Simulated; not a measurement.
# GaN (F-43m): Cu_i (void), q = +1, part 2 of 2

Wanted: the geometry of Cu_i (void) at charge +1 in GaN (F-43m), and the states that it brings. We take a cell of 54 host atoms with 1 Cu put in.

Plane-wave PAW DFT, r2SCAN; relaxation and single points of a defect supercell at fixed charge in a uniform background.

So far: The structure; Relaxing the atoms, r2SCAN.

## (2) Relaxing the atoms, r2SCAN (continued)

Level of this step: plane-wave PAW DFT, r2SCAN; relaxation of all atoms of a defect supercell at fixed charge in a uniform background; PAW set soft_1.

Relaxation path:

```csv
step,energy less that of the first step (eV),largest force component (eV/Å)
1,0.0000,6.5929
2,-4.1431,2.2027
3,-4.8271,0.0775
4,-4.8286,0.0202
5,-4.8287,0.0023
```

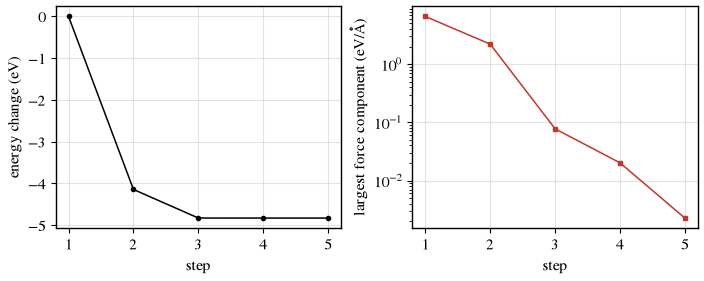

Energy and largest force along the relaxation.

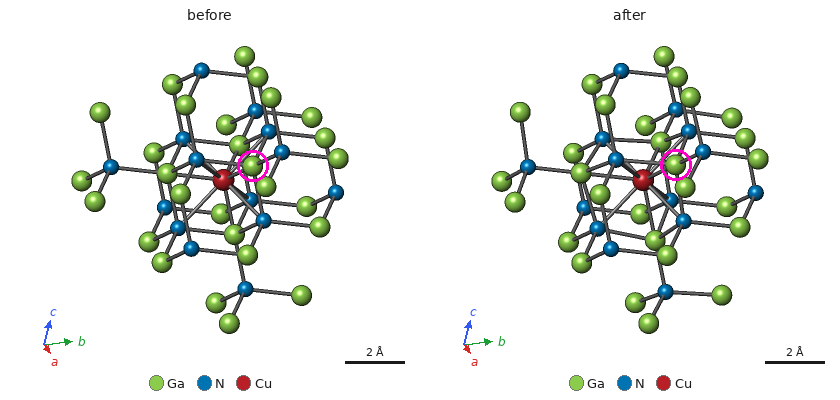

Before and after: the atoms that start within 5 Å of the centre. Ga25, which moves most, is ringed if it is among them.

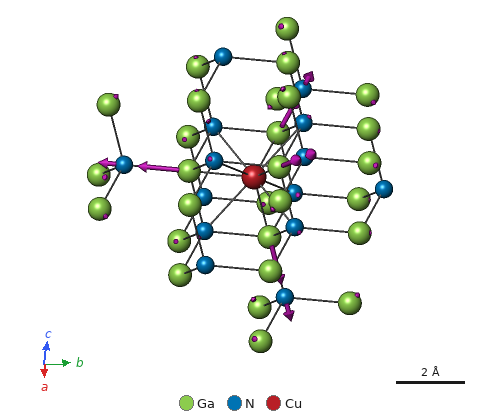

Displacements in the relaxation from the typed sites near the centre, exaggerated, the mean shift taken out; the longest in the cell stands for 0.21 Å.

The atoms that moved most (Å, from the sites as typed, ahead of the random displacement, the mean shift of all atoms taken out):

```csv
atom,dx,dy,dz,length
Ga25,0.121,0.120,0.120,0.209
Ga29,-0.119,-0.119,0.117,0.205
Ga19,-0.119,0.117,-0.119,0.205
Ga7,0.117,-0.118,-0.118,0.204
N26,0.055,0.055,0.055,0.095
N28,-0.053,-0.053,0.054,0.092
N32,-0.053,0.053,-0.053,0.092
N44,0.053,-0.053,-0.053,0.091
```

The largest force component ends at 0.0023 eV/Å, within the tolerance of 0.02 eV/Å. The energy fell by 4.83 eV, counted from the randomly displaced start.

Neighbours of Cu55 at the end:

```csv
atom,distance (Å)
Ga25,2.152
Ga29,2.154
Ga19,2.154
Ga7,2.155
N30,2.263
N20,2.263
N8,2.265
N24,2.268
N12,2.270
N2,2.271
```

## (3) Levels and charges at this geometry

This run also reports how far each state near the gap is spread.

The input, qp1.point/input.yaml:

```yaml
crystal:
  checkpoint: "../qp1.relax.run"
  host: checkpoint
total_charge: 1
basis:
  ecutwfc: 500
  xc_grid: 2
hamiltonian:
  xc: r2scan
  pseudopotentials: { kind: paw, paw: { folder: soft_1 } }
kpoints:
  mp_grid: { grid: [2, 2, 2], shift: [0.5, 0.5, 0.5] }
scf:
  occupations: { method: fixed }
  max_iter: 80
output:
  forces: true
  eigenvalues: true
  charged_corrections:
    epsilon: 6.0
    static_epsilon: 10.56
    defect_position: [0.25, 0.25, 0.916667]
  eigenstates: { localisation: true }
  populations: true
  band_densities: [{ bands: [v1, v1] }, { bands: [c1, c1] }]
  write_density: true
  write_potential: true
  volumetric_format: npy
checkpoint:
  read: "../qp1.relax.run"
  write: "../qp1.point.run"
  compress: false
  write_wavefunctions: false
  write_every: 100000
```

Command:

```
> dft run input.yaml --threads 4 --pin off --max-ram 15073MiB --backend cpu --events-out ev --progress --plain --runs-dir out
```

Numbers of over 12 decimals in the logs are rounded to 6 here.

The log of the run:

```text
[...]
crystal.checkpoint: the structure is that of <dir>, a `relax` run, at its step 5: its result, under r2scan at a charge of 1 e; 55 atoms read, 0 with a starting moment; crystal.structure_sha256 for this input is
[...]
Crystal: 55 atoms, lattice volume = 614.353 Å³
Basis set: ecut = 500 eV, 15593 PW (Γ), exchange–correlation on 144×144×144 points (8 copies of the dense FFT grid, shifted against one another)
Bands: 307, of which v1, the nominal top of the filled ones, is band 252 counted from 1 (251 counted from 0)
Symmetry: 1 space group operations
[...]
k-points: 4 of 8 (time reversal used)
[...]
Stability of the state it starts from, as read at its close in the unpolarized treatment: not read negative (Ritz values of 1 − χ₀K, real part plus size of imaginary part, from 1.2 to 1.2, by its mixing steps under no symmetry)
[...]
SCF iter   1: F=—  HF=-119399.015823 eV  |F-HF|=—  |Δ(HF+E_count)|=         —  Δρ=1.09e-6  dr2=5.56e-9  dr2_τ=1.70e-10  ethr=3.49e-12  ⟨swp⟩=3.0  Hψ=3039  notcnv=0
[...]
SCF iter   2: F=-119399.015823 eV  HF=-119399.015823 eV  |F-HF|=2.94e-9  |Δ(HF+E_count)|=   5.69e-9  Δρ=7.48e-7  dr2=2.60e-9  dr2_τ=7.05e-11  ethr=1.10e-12  ⟨swp⟩=6.0  Hψ=6107  notcnv=0
SCF 1 converged in 2 iterations: F = -119399.015823 eV  dr2 = 2.60e-9
[...]
SCF converged after 2 iterations
Free energy (F): -119399.015823 eV
[...]
Internal energy: -119399.015823 eV  (E = F + TS)
E sigma→0 (E₀):  -119399.015823 eV
Fermi energy:    10.351772 eV
[...]
--- Forces (eV/Å), atoms counted from 1 ---
  atom   1  Ga     0.00012871    -0.00012312     0.00020278
  atom   2  N     -0.00055774     0.00021279    -0.00193394
  [... 4 atoms left out ...]
  atom   7  Ga     0.00015822     0.00006206    -0.00002600
  atom   8  N      0.00193066     0.00034423     0.00028479
  [... 3 atoms left out ...]
  atom  12  N     -0.00066295    -0.00156576     0.00030714
  [... 6 atoms left out ...]
  atom  19  Ga     0.00082314    -0.00079369     0.00100646
  atom  20  N      0.00009622     0.00231165    -0.00037813
  [... 3 atoms left out ...]
  atom  24  N     -0.00210443    -0.00043017    -0.00027216
  atom  25  Ga    -0.00142041    -0.00091273    -0.00106751
  [... 3 atoms left out ...]
  atom  29  Ga     0.00020762     0.00056340    -0.00038529
  [... 25 atoms left out ...]
  atom  55  Cu     0.00062933     0.00021514    -0.00056056
  max |Σ_I F_I| component: 4.84e-3 eV/Å
--- Charged-cell corrections in eV (Makov–Payne, q = +1.000 e, ε = 6.000 of the electrons, 10.560 with the ions) ---
[...]
E_corr1          = +0.407697  (monopole, q²α_M/2εL)
  F Makov-Payne    = n/a  (the rows are of the electrons' constant alone; dft place-levels tells what screens the charge)
[...]
--- Band table (eV) ---
[...]
[... further k-points left out ...]
--- Löwdin populations: 55 sites ---
  site symbol       q [e]
     0     Ga     12.1584
     1      N      5.8039
  [... 4 atoms left out ...]
     6     Ga     12.2637
     7      N      5.8042
  [... 3 atoms left out ...]
    11      N      5.8039
  [... 6 atoms left out ...]
    18     Ga     12.2638
    19      N      5.8044
  [... 3 atoms left out ...]
    23      N      5.8041
    24     Ga     12.2641
  [... 3 atoms left out ...]
    28     Ga     12.2639
  [... 25 atoms left out ...]
    54     Cu     18.0433
  spilling = 0.001701 (of n_electrons = 504.000000)
--- Band densities, each state counted as filled ---
  window                                       electrons  max residual (eV)  cut levels
  bands: [v1, v1]                               2.000000             3.2e-9           1
  bands: [c1, c1]                               2.000000             1.5e-5           0
```

Elapsed: 70 s, on 4 threads of Arm Neoverse V1, shared host; peak memory 4.5 GiB; 4.6 min of CPU time.

States next to the filling edge at the first k-point, on the run's own zero (eigenstates.tsv). The participation number counts the atoms that a state is spread over, of 55; bands count from 0.

```csv
spin,band,energy (eV),occupation,participation,largest share on,share
both,246,9.292,2.00,23.3,Cu55,0.13
both,247,9.292,2.00,23.3,Cu55,0.13
both,248,9.711,2.00,34.6,N18,0.04
both,249,9.711,2.00,34.7,N42,0.04
both,250,10.335,2.00,4.0,Cu55,0.47
both,251,10.335,2.00,4.0,Cu55,0.47
both,252,12.530,0.00,53.2,N2,0.02
both,253,14.237,0.00,47.3,Ga29,0.04
both,254,14.291,0.00,47.0,Ga7,0.04
both,255,14.292,0.00,47.0,Ga29,0.04
both,256,14.393,0.00,45.0,Cu55,0.07
```

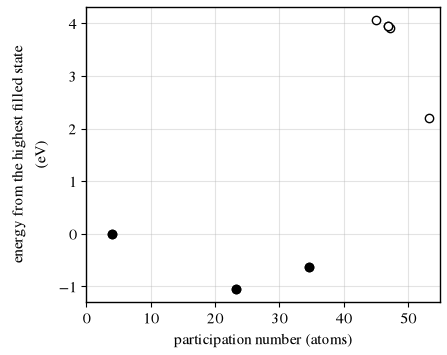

States next to the filling edge at the first k-point: energy against spread. Filled marks are occupied, open marks empty.

Under r2SCAN at the first k-point of a 2×2×2 shifted mesh, the highest filled state is spread over 4 of 55 atoms, and the lowest empty one, 2.19 eV above it, is spread over 53 of 55 atoms.

Löwdin populations of the atoms near the centre, and their excess over far atoms of the same element, which can also hold differences between inequivalent host sites (the log counts sites from 0):

```csv
atom,distance from the centre (Å),electrons,excess
Cu55,0.01,18.043,-
Ga19,2.14,12.264,0.121
Ga7,2.15,12.264,0.121
Ga29,2.16,12.264,0.121
Ga25,2.16,12.264,0.122
N2,2.26,5.804,0.006
N24,2.26,5.804,0.007
N20,2.26,5.804,0.007
```

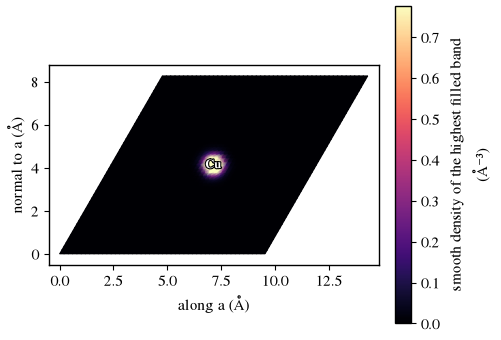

Smooth density of the highest filled band in the ac plane at fractional y = 0.250, through the centre, with atoms of Cu within 0.45 Å of it.

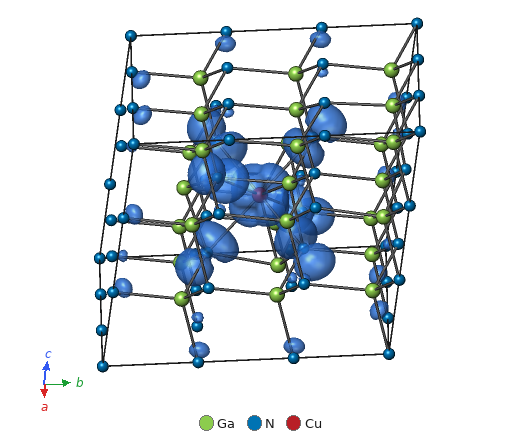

Surface of smooth density of the highest filled band = 0.018 Å⁻³, which holds about 70 % of the integral of its size. Bonds to atoms that aren't drawn are left out.

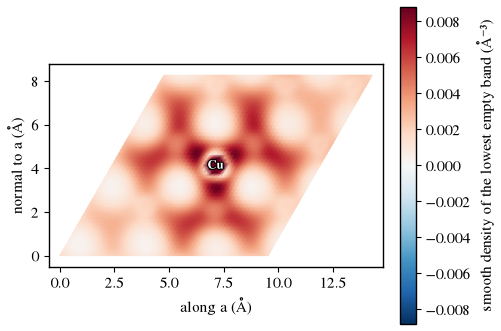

Smooth density of the lowest empty band in the ac plane at fractional y = 0.250, through the centre, with atoms of Cu within 0.45 Å of it.

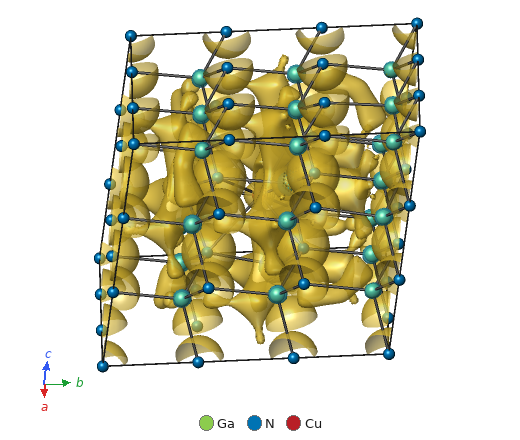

Surfaces of smooth density of the lowest empty band = ±0.005 Å⁻³, which hold about 50 % of the integral of its size. The two colours are the two signs. Bonds to atoms that aren't drawn are left out.

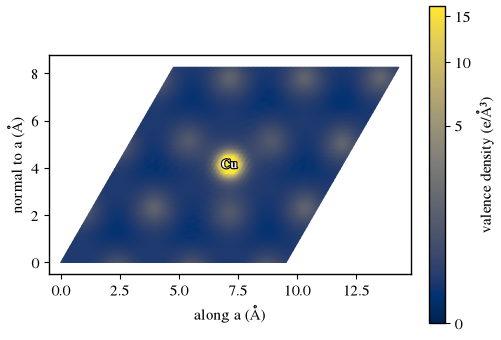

Valence density in the ac plane at fractional y = 0.250, through the centre, with atoms of Cu within 0.45 Å of it. It is the smooth field of the valence electrons, not physical close to the nuclei. The colour scale is stretched toward low values.

From the caveats of place-levels on the r2SCAN run of this state at a 2×2×2 shifted mesh, each cut to its opening words:

- charge +1: it parts from the run at its places by a charge that spreads by about 2.6 Å along one vector (1.3 Å or more is wide), by its potential at epsilon 6, taken for [...]
- charge +1: its alignment with the host at atomic sites is doubtful: the mean over the far sites moves by -0.1379 eV from their farther parts to their nearer, more than [...]

## (4) Outcome

```
charge                                                                 : +1
total moment                                                           : none, the run has no spin polarisation
energy gained in the first finished relaxation of this state as set up : 4.83 eV, from the start as set up
largest displacement from the places given at the start                : 0.21 Å
neighbours of Cu55                                                     : Ga 2.15, Ga 2.15, Ga 2.15, Ga 2.15, N 2.26, N 2.26, N 2.27, N 2.27, N 2.27, N 2.27 Å
highest filled state at the first k-point                              : spread over 4 of 55 atoms
lowest empty state at the first k-point                                : 2.19 eV above it, spread over 53 of 55 atoms
```

In words: At charge +1 the cell relaxes by 4.83 eV from its start (a figure that depends in part on that start) in its first finished relaxation; after the last one (r2SCAN) atoms stand up to 0.21 Å from the places given at the start; at the first k-point the highest filled state is spread over 4 of 55 atoms and the lowest empty one lies 2.19 eV above it. place-levels (r2SCAN) holds charge +1 at 0 μB, and puts (+2/+1) at 0.00 eV (with band filling) and (+1/0) at 2.20 eV (with band filling) above the valence top, with a gap of 2.17 eV. The energy fell by 4.829 eV from the randomly displaced start; against the sites as typed, Ga25 ends farthest off, by 0.21 Å, once the mean shift is taken out. Against a neutral run at the same places, place-levels reads the difference in charge as wide (2.64 Å where it is widest against the cell, wide from 1.35 Å); the carrier so read can be that of either run. Limits: r2SCAN makes the gap too small and tends to spread out bound carriers.

[Logs are printed without paths, hosts, clocks, repeated set-up lines and the standing remarks that a program may print on its own settings, such as how far it seeks lower states.]

[Hosts, paths, dates, database ids (printed as entryN), source tags and the programs' standing remarks are cut or masked in the printed files.]

[A defect's name tells the site on which it was built; relaxed atoms can leave that site.]

[For some hosts the program warned that the k-mesh of the response run may be too coarse for force constants and the static dielectric constant; such warnings are not shown here.]
